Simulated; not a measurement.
# Angle-resolved view of trilayer T-PtSe2, part 2 of 3

Aim: the bands that angle-resolved photoemission would see on trilayer T-PtSe2, and the vacuum level.

DFT, PBEsol, plane-wave PAW, default files, scalar-relativistic (the session's first sound run).

So far, work function, upper face (eV): step 3 (relaxing the atoms) 4.61.

### Step 4. Layer-resolved bands, DOS and potential

The main run: bands along the zone's path, each state's share in the top and middle regions, the DOS and the planar potential.

Contents of input.yaml:

```yaml
crystal:
  lattice:
    - [3.7240000002, 0.0, 0.0]
    - [-1.8620000001, 3.2250786038, 0.0]
    - [0.0, 0.0, 27.655]
  atoms:
    - { symbol: Se, position: [0.3333333333, 0.6666666667, 0.7159644543] }
    - { symbol: Pt, position: [0.0, 0.0, 0.6691870179] }
    - { symbol: Se, position: [0.6666666667, 0.3333333333, 0.6236413214] }
    - { symbol: Se, position: [0.3333333333, 0.6666666667, 0.5457047857] }
    - { symbol: Pt, position: [0.0, 0.0, 0.5] }
    - { symbol: Se, position: [0.6666666667, 0.3333333333, 0.4542952143] }
    - { symbol: Se, position: [0.3333333333, 0.6666666667, 0.3763586786] }
    - { symbol: Pt, position: [0.0, 0.0, 0.3308129821] }
    - { symbol: Se, position: [0.6666666667, 0.3333333333, 0.2840355457] }
kpoints:
  mp_grid: { grid: [12, 12, 1] }
scf:
  occupations: { method: fermi_dirac, width: 0.02 }
  n_extra_bands: 11
hamiltonian:
  xc: pbesol
  pseudopotentials: { kind: paw }
output:
  forces: true
  write_potential: true
  volumetric_format: []
  efg: { contact_densities: true }
  dos:
    projected: true
    de: 0.05
    e_range: [-30, 12]
    method: { smearing: { sigma: 0.12, scheme: gaussian } }
  eigenstates:
    kpoints:
      - [0.33333333, 0.33333333, 0.0]
      - [0.31666667, 0.31666667, 0.0]
      - [0.3, 0.3, 0.0]
      - [0.28333333, 0.28333333, 0.0]
      - [0.26666667, 0.26666667, 0.0]
      - [0.25, 0.25, 0.0]
      # [... 40 more points ...]
      - [0.36666667, 0.26666667, 0.0]
      - [0.35, 0.3, 0.0]
    e_range: [-8.0, 6.0]
    unfold:
      supercell_matrix: [[1, 0, 0], [0, 1, 0], [0, 0, 1]]
      layers:
        axis: 3
        edges: [0.139396, 0.415326, 0.415426, 0.584573, 0.584673, 0.860603]
```

On the command line:

```sh
dft run input.yaml --threads 4 --pin off --max-ram 12288MiB --backend cpu --events-out ev --progress --plain --runs-dir out
```

Numbers of over 12 decimals in the logs are rounded to 6 here.

Log:

```text
[...]
Crystal: 9 atoms, lattice volume = 332.142 Å³
Basis set: ecut = 420 eV, 6537 PW (Γ), exchange–correlation on 50×50×384 points (8 copies of the dense FFT grid, shifted against one another)
Bands: 86, of which v1, the nominal top of the filled ones, is band 75 counted from 1 (74 counted from 0)
Symmetry: 12 space group operations
[...]
k-points: 19 of 144
[...]
SCF iter   1: F=—  HF=-69700.200134 eV  |F-HF|=—  |Δ(HF+E_count)|=         —  Δρ=3.69e-3  dr2=1.33e-1  ethr=1.77e-3  ⟨swp⟩=8.2  Hψ=6429  notcnv=0  defer=2
[...]
SCF iter   8: F=-69700.181174 eV  HF=-69700.181174 eV  |F-HF|=1.23e-8  |Δ(HF+E_count)|=   1.87e-7  Δρ=1.65e-6  dr2=2.67e-8  ethr=6.67e-11  ⟨swp⟩=17.9  Hψ=12834  notcnv=0
SCF 1 converged in 8 iterations: F = -69700.181174 eV  dr2 = 2.67e-8
[...]
SCF converged after 8 iterations
Free energy (F): -69700.181174 eV
[...]
Internal energy: -69700.176539 eV  (E = F + TS)
E sigma→0 (E₀):  -69700.178856 eV
Entropy (-TS):   -0.004634 eV (-0.515 meV/atom)
Fermi energy:    5.200098 eV
[...]
--- Forces (eV/Å), atoms counted from 1 ---
  atom   1  Se     0.00000000     0.00000000     0.07210004
  atom   2  Pt     0.00000000    -0.00000000     0.11281799
  atom   3  Se     0.00000000    -0.00000000     0.06858401
  atom   4  Se     0.00000000     0.00000000     0.07112613
  atom   5  Pt    -0.00000000     0.00000000     0.00000000
  atom   6  Se    -0.00000000    -0.00000000    -0.07112613
  atom   7  Se     0.00000000     0.00000000    -0.06858401
  atom   8  Pt    -0.00000000     0.00000000    -0.11281799
  atom   9  Se    -0.00000000    -0.00000000    -0.07210004
  max |Σ_I F_I| component: 6.94e-18 eV/Å
[...]
atom   1  Se V_zz =    -9.885750   η = 0.0000   by run symmetry: allowed
            electrostatic potential = -4705.996113 V   contact ρ = 262406.270757 e/Å³
  atom   2  Pt V_zz =    +8.401751   η = 0.0000   by run symmetry: allowed
            electrostatic potential = -16105.543224 V   contact ρ = 12069397.366233 e/Å³
  atom   3  Se V_zz =    -3.736382   η = 0.0000   by run symmetry: allowed
            electrostatic potential = -4705.694790 V   contact ρ = 262410.164373 e/Å³
  atom   4  Se V_zz =    -3.138422   η = 0.0000   by run symmetry: allowed
            electrostatic potential = -4705.670451 V   contact ρ = 262410.736233 e/Å³
  atom   5  Pt V_zz =    +8.900989   η = 0.0000   by run symmetry: allowed
            electrostatic potential = -16105.511344 V   contact ρ = 12069403.220136 e/Å³
  atom   6  Se V_zz =    -3.138422   η = 0.0000   by run symmetry: allowed
            electrostatic potential = -4705.670451 V   contact ρ = 262410.736233 e/Å³
  atom   7  Se V_zz =    -3.736382   η = 0.0000   by run symmetry: allowed
            electrostatic potential = -4705.694790 V   contact ρ = 262410.164373 e/Å³
  atom   8  Pt V_zz =    +8.401751   η = 0.0000   by run symmetry: allowed
            electrostatic potential = -16105.543224 V   contact ρ = 12069397.366233 e/Å³
  atom   9  Se V_zz =    -9.885750   η = 0.0000   by run symmetry: allowed
            electrostatic potential = -4705.996113 V   contact ρ = 262406.270757 e/Å³
--- Band table (eV; the first three rows and the last of 19) ---
  k-point 0: bands = [... 71 lower, 4.0352, 4.0352, 4.1626, 5.3361, 6.3627, 6.3627, 6.9707, 6.9707, ... 7 higher]
  k-point 1: bands = [... 71 lower, 3.9093, 4.0533, 4.7260, 5.2053, 6.2146, 6.2165, 6.4892, 6.8734, ... 7 higher]
  k-point 2: bands = [... 71 lower, 3.7970, 4.0232, 4.3021, 4.9525, 5.9262, 5.9665, 5.9828, 6.6231, ... 7 higher]
  k-point 18: bands = [... 71 lower, 2.8999, 2.8999, 3.2707, 3.2707, 5.2551, 5.2551, 6.1616, 6.1616, ... 7 higher]
```

Run time: 24 s. Hardware: 4 threads of Arm Neoverse V2, shared host; peak memory 1.5 GiB; 93 s of CPU time.

Numbers from this step:

- free energy: -69700.1812 eV
- energy at zero smearing: -69700.1789 eV
- smearing term TS: 0.004634 eV
- Fermi energy: 5.200 eV
- share of occupied states in no projected shell: 0.0097 of the occupied states in the window
- DOS at the Fermi level: 3.339 states/eV/cell
- work function, upper face: 4.639 eV
- work function, lower face: 4.639 eV

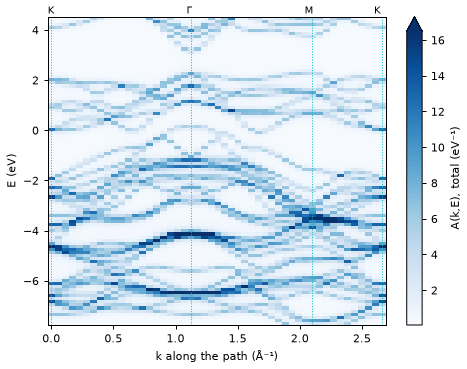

A(k,E), total over k along the path and E. Zero: Fermi level.

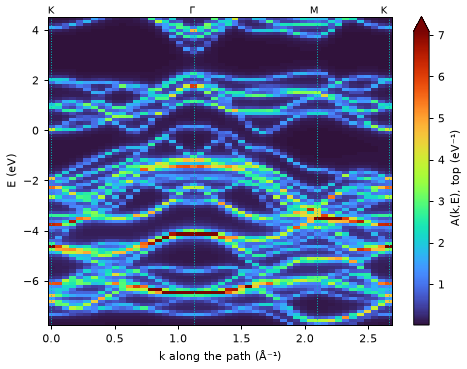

A(k,E), top over k along the path and E. Zero: Fermi level.

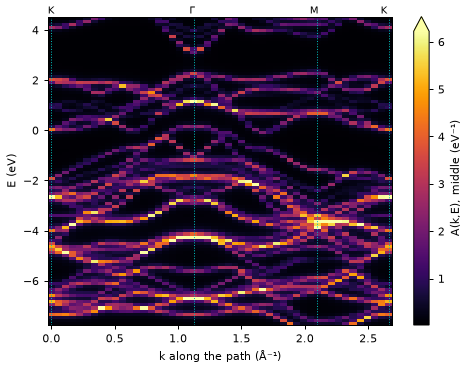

A(k,E), middle over k along the path and E. Zero: Fermi level.

Peaks of A(k,E) at the labelled points: for each region the eleven nearest the zero at most, each over 6 % of that point's highest, and the highest may be left out; weight and spread sum the levels within three half widths or 0.3 eV, so near peaks share levels. Peaks of the spectral function, the first 40 of 99 rows:

```
point  weight on  E (eV)  A (1/eV)  weight near the peak  rms spread of levels (eV)
    K      total   -4.48     9.529                     5                      0.069
    K      total   -3.98     7.316                     3                      0.102
    K      total   -3.78     12.91                     3                      0.102
    K      total    -3.4     6.764                     1                          0
    K      total   -2.64     16.38                     3                      0.025
    K      total    -2.3     13.42                     2                          0
    K      total   -1.92     12.66                     2                          0
    K      total    0.06     12.69                     2                          0
    K      total    0.96     12.81                     2                          0
    K      total    1.98     12.53                     2                          0
    K      total    4.12     6.352                     1                          0
    K        top   -4.48     2.773                 1.806                      0.065
    K        top   -3.98     1.022                 1.075                       0.06
    K        top   -3.76     6.176                 1.075                       0.06
    K        top    -3.4     2.677                 0.398                          0
    K        top   -2.64     3.777                   0.7                      0.026
    K        top    -2.3     5.714                 0.867                          0
    K        top   -1.92     4.522                 0.713                          0
    K        top    0.06     4.148                 0.653                          0
    K        top    0.96     5.361                 0.838                          0
    K        top    1.98     3.285                 0.524                          0
    K        top    4.12     1.718                  0.27                          0
    K     middle    -4.6     5.933                 2.446                      0.131
    K     middle   -4.48      3.98                 1.386                      0.069
    K     middle   -3.98     5.272                 0.851                       0.04
    K     middle    -3.4     1.409                 0.205                          0
    K     middle   -2.64     8.824                 1.599                      0.024
    K     middle    -2.3     1.989                 0.266                          0
    K     middle   -1.92     3.618                 0.573                          0
    K     middle    0.06     4.387                 0.693                          0
    K     middle    0.96     2.088                 0.323                          0
    K     middle    1.98     5.952                 0.953                          0
    K     middle    4.12     2.912                  0.46                          0
    Γ      total   -2.88     7.081                     2                      0.074
    Γ      total   -2.72     7.176                     2                      0.074
    Γ      total   -2.26     11.33                     2                       0.02
    Γ      total   -1.84        13                     2                          0
    Γ      total    -1.4     13.35                     4                      0.121
    Γ      total   -1.16     14.17                     5                      0.147
    Γ      total   -1.04     8.465                     3                       0.06
```

The DOS has structure finer than the step of the table below, so its rows give means over 1 eV, whole bins alone (the curve runs from -17.9 to 4.22 eV). Peaks (eV: height): total -13.6: 12.2, -6.2: 12.9, -4.7: 13.8, -3.5: 17.2; Se 4p -6.2: 5.32, -1.6: 5.23, 0.7: 5.67, 1.7: 4.98; Pt 5d -6.2: 6.99, -4.6: 8.15, -3.5: 12.9, 0.7: 2.68; Se 4s -13.9: 7.80, -13.6: 10.8; Pt 6s -15.2: 0.473, -7.2: 0.689, -3.5: 0.795.

* holds the states left over by the projection beside any projected weight of its own. The DOS by E, zero at the Fermi level; means over each step; values in states/eV/cell:

```csv
E (eV),total,Se 4p,Pt 5d,Se 4s,Pt 6s,Pt 6p*
-17,0,0,0,0,0,0
-16,0.561,0.0185,0.00314,0.386,0.152,5.0e-4
-15,2.48,0.136,0.0657,1.88,0.388,0.00480
-14,7.14,0.225,0.542,6.11,0.234,0.0148
-13,1.82,0.0339,0.144,1.63,0.00788,0.00313
-12,0,0,0,0,0,0
-11,0,0,0,0,0,0
-10,0,0,0,0,0,0
-9,0,0,0,0,0,0
-8,0.907,0.547,0.199,0.0195,0.136,0.00575
-7,6.64,3.79,2.21,0.135,0.449,0.0487
-6,9.85,4.24,4.96,0.281,0.276,0.0852
-5,8.68,3.21,4.83,0.322,0.215,0.0989
-4,8.17,1.87,5.91,0.132,0.182,0.0843
-3,8.51,3.44,4.48,0.203,0.250,0.131
-2,7.61,4.99,2.28,0.126,0.0487,0.170
-1,3.21,2.53,0.519,0.0475,0.0177,0.0933
0,2.46,1.45,0.791,0.138,0.0137,0.0697
1,6.03,3.87,1.70,0.165,0.0657,0.231
2,3.94,2.76,0.957,0.0490,0.0287,0.141
3,0.0201,0.00184,6.1e-4,1.4e-4,2.5e-4,0.0172
```

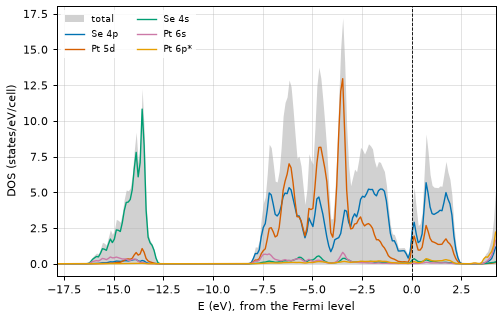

DOS, plotted against E.

Sums over each group's atoms; a table of it gives point samples, which can step over narrow peaks. DOS of the group against E, zero at the Fermi level; 7 of 14 lines; values in states/eV:

```csv
E (eV),other layers: Se 4p,middle: Se 4p,middle: Pt 5d,layer 2: Pt 5d,other layers: Pt 5d,layer 1: Se 4p,layer 3: Se 4p
-16,0.00360,0.00483,0.00134,4.3e-4,4.3e-4,0.00157,0.00202
-14,0.0952,0.0809,0.239,0.139,0.139,0.0258,0.0694
-12,0,0,0,0,0,0,0
-10,0,0,0,0,0,0,0
-8,0.0432,0.200,0.0741,0.0148,0.0148,0.0119,0.0312
-6,1.65,1.41,1.60,2.15,2.15,0.897,0.751
-4,0.351,0.380,0.709,0.789,0.789,0.158,0.193
-2,1.66,1.82,0.943,0.775,0.775,0.890,0.772
0,0.507,0.668,0.415,0.301,0.301,0.360,0.147
2,0.909,1.69,0.572,0.299,0.299,0.333,0.576
4,0.141,0.0918,0.00757,0.0106,0.0106,0.0767,0.0647
```

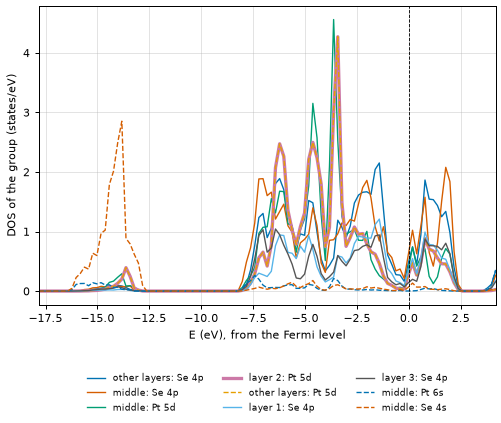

DOS of the group, plotted against E.

Simulated valence spectra by photon energy, shown to 13 eV, since a deeper line would dwarf them at some energies; the 100 % can be that line's tail at the edge; this run's widths, added to any smearing of the DOS itself: Gaussian 0.2 eV, Lorentzian 0.05 eV. Intensity against binding energy, zero at the Fermi level; values in % of the maximum within 13 eV:

```
binding energy (eV)  21.2 eV  150 eV  1486.7 eV  5414.7 eV
                  0     6.12    5.12       3.71       3.37
                  2     61.0    46.7       35.2       30.9
                  4     31.4    28.9       28.2       27.5
                  6     80.4    71.9       61.3       58.1
                  8     3.91    2.77       2.52       2.38
                 10    0.139   0.199      0.132      0.140
                 12        -   0.448      0.190      0.253
```

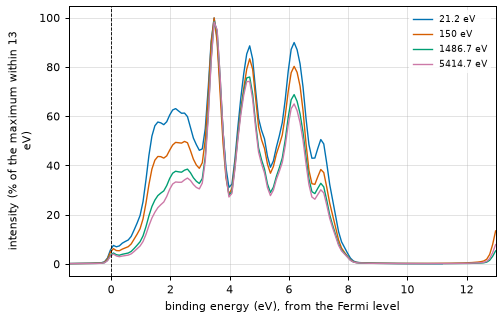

Intensity, plotted against binding energy.

Maxima picked by a test of local sharpness, so broad peaks and shoulders can be missing; peaks within 0.45 eV of a curve's cut are left out. Valence peaks, by row:

```
photon energy (eV)  binding energy (eV)  height (% of the maximum within 13 eV)  main shell  its share (%)
              21.2                  7.1                                   50.92       Se 4p          69.38
              21.2                 6.15                                   90.06       Pt 5d           50.3
              21.2                 4.65                                   88.67       Pt 5d          58.26
              21.2                  3.5                                     100       Pt 5d          75.95
              21.2                 2.15                                   63.15       Se 4p          70.22
              21.2                  1.6                                   57.73       Se 4p          80.62
              21.2                  0.1                                   7.519       Se 4p          74.37
               150                13.55                                   162.4       Se 4s          95.28
               150                  7.1                                   38.69       Se 4p          51.35
               150                 6.15                                   80.31       Pt 5d          59.85
               150                  4.7                                   83.46       Pt 5d          62.32
               150                  3.5                                     100       Pt 5d          79.73
               150                  2.5                                    49.9       Se 4p          52.25
               150                  2.2                                   49.45       Se 4p          56.17
               150                  1.6                                   43.79       Se 4p          70.26
               150                 0.05                                   6.243       Se 4p          55.81
              1487                 13.6                                   50.51       Se 4s          85.31
              1487                  7.1                                   32.92       Pt 5d          57.78
              1487                 6.15                                   68.96       Pt 5d          77.13
              1487                 4.65                                    76.7       Pt 5d          81.05
              1487                  3.5                                     100       Pt 5d          89.92
              1487                 2.55                                   38.61       Pt 5d          65.32
              1487                  2.2                                   37.68       Pt 5d          59.96
              1487                 0.05                                   4.501       Pt 5d          54.69
              5415                13.85                                   58.67       Se 4s          88.69
              5415                 13.6                                   71.39       Se 4s          89.66
              5415                  7.1                                   30.29       Pt 5d           64.2
              5415                 6.15                                   65.18       Pt 5d          82.35
              5415                 4.65                                   74.97       Pt 5d          84.27
              5415                  3.5                                     100       Pt 5d          90.96
              5415                 2.55                                   34.87       Pt 5d          73.24
              5415                 0.05                                   4.073       Pt 5d          61.49
```

From the Fermi level. The planar mean, electrostatic potential by z:

| z (Å) | planar mean, electrostatic potential (eV) |
| --- | --- |
| 0 | 4.64 |
| 2 | 4.64 |
| 4 | 4.64 |
| 6 | 4.45 |
| 8 | -4.55 |
| 10 | -6.85 |
| 12 | -2.39 |
| 14 | -13.4 |
| 16 | 0.344 |
| 18 | -11.0 |
| 20 | -3.49 |
| 22 | 4.57 |
| 24 | 4.64 |
| 26 | 4.64 |

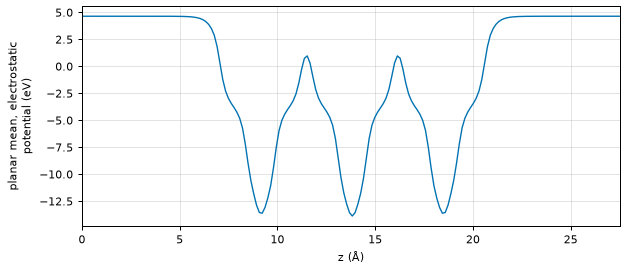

Planar mean, electrostatic potential, plotted against z.

The intensity has structure finer than the step of the table below, so its rows give means over 2 eV, whole bins alone (the curve runs from -17.9 to 1.43 eV). Peaks (eV: height): Se K-beta valence -2.4: 100.0; Se K-beta valence, E along x -6.1: 102; Se K-beta valence, E along y -6.1: 102; Se K-beta valence, E along z -2.2: 117; Se L3-N1 -13.8: 99.8.

Shapes are the site's partial DOS without matrix elements, which overweights lines from ligand s bands. Table of intensity by emission energy less the core level's binding energy, zero at the Fermi level; means over each step; values in % of the unpolarised maximum:

```
emission energy less the core level's binding energy (eV)  Se K-beta valence  Se K-beta valence, E along x  Se K-beta valence, E along y  Se K-beta valence, E along z  Se L3-N1  Pt L-beta5
                                                      -16               4.19                          3.85                          3.85                          4.87      21.0        8.94
                                                      -14               6.82                          6.05                          6.05                          8.36      78.1        13.2
                                                      -12               7.74                          7.62                          7.62                          7.99      15.9        17.9
                                                      -10               15.2                          15.8                          15.8                          13.9      3.05        28.7
                                                       -8               49.5                          52.6                          52.6                          43.3      2.67        53.6
                                                       -6               92.0                          97.6                          97.6                          80.9      5.82        86.6
                                                       -4               90.5                          89.9                          89.9                          91.6      5.45        97.3
                                                       -2               93.1                          85.4                          85.4                           108      3.15        72.3
                                                        0               41.9                          37.5                          37.5                          50.0      1.06        39.9
```

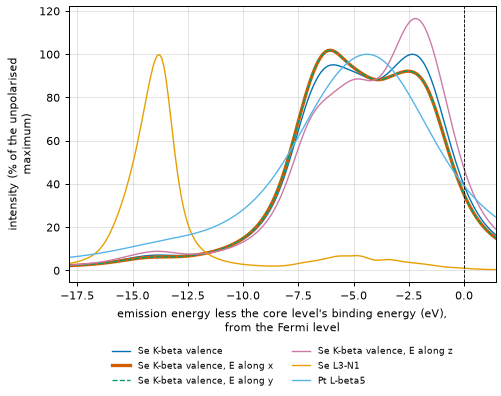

Intensity against emission energy less the core level's binding energy.

Shapes are the site's partial DOS without matrix elements, which overweights lines from ligand s bands. Emission peaks, by row:

```csv
line,energy (eV),height (%)
Se K-beta valence,-5.9,95.12
Se K-beta valence,-2.35,100
"Se K-beta valence, E along x",-6.05,101.9
"Se K-beta valence, E along x",-2.55,92.16
"Se K-beta valence, E along y",-6.05,101.9
"Se K-beta valence, E along y",-2.55,92.16
"Se K-beta valence, E along z",-4.8,88.6
"Se K-beta valence, E along z",-2.2,116.6
Se L3-N1,-13.8,100
Pt L-beta5,-4.4,100
```

The broadened DOS, unweighted empty DOS by E, zero at the Fermi level; read off at these points:

```csv
E (eV),"broadened DOS, unweighted empty DOS (states/eV/cell)"
-0.93,3.4e-5
-0.62,0.00784
-0.42,0.106
-0.12,1.24
-0.03,1.95
0.17,3.19
0.47,4.56
0.68,5.99
0.88,6.46
0.97,6.24
1.27,5.58
1.48,5.75
1.77,5.80
2.08,3.61
2.27,1.69
2.58,0.239
2.88,0.0213
3.17,0.0439
3.38,0.133
3.67,0.660
```

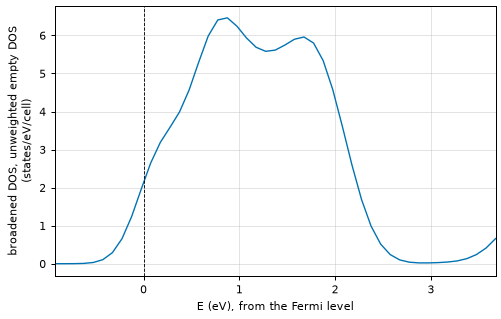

Broadened DOS, unweighted empty DOS, plotted against E.

Recipe: projected DOS times atomic cross section and asymmetry factor (linear light, 30° from the polarisation), occupied states only, Fermi edge at 77 K, a Lorentzian width of 0.05 eV growing by 0 eV per eV of binding energy, and a resolution of 0.2 eV. Each atom is damped by exp[−depth/(λ cos θ)], θ = 60° from the normal, λ from the universal curve. Curves are cut 10 eV under the photon energy, above any shell that the free atom's threshold puts out of reach, or at the lower edge of the window: 11.2 eV at 21.2 eV, 17.9 eV at 150 eV, 17.9 eV at 1486.7 eV and 17.9 eV at 5414.7 eV. A star in tables and legends marks shells that hold the states left over by the projection (1.0 % of the filled ones), a stand-in for orbitals that the files don't project on. Matrix elements of the solid and inelastic losses aren't modelled, nor non-dipole terms, which matter above 3 keV.

(Part 2 of 3 ends here.)

[Logs are printed without paths, hosts, clocks, repeated set-up lines and the standing remarks that a program may print on its own settings, such as how far it seeks lower states.]

[Hosts, paths, dates, database ids (printed as entryN), source tags and the programs' standing remarks are cut or masked in the printed files.]

[Maps of the electrostatic potential energy from the program leave out the sawtooth potential of an applied field or a dipole correction, so their vacuum need not be flat; work functions include it.]
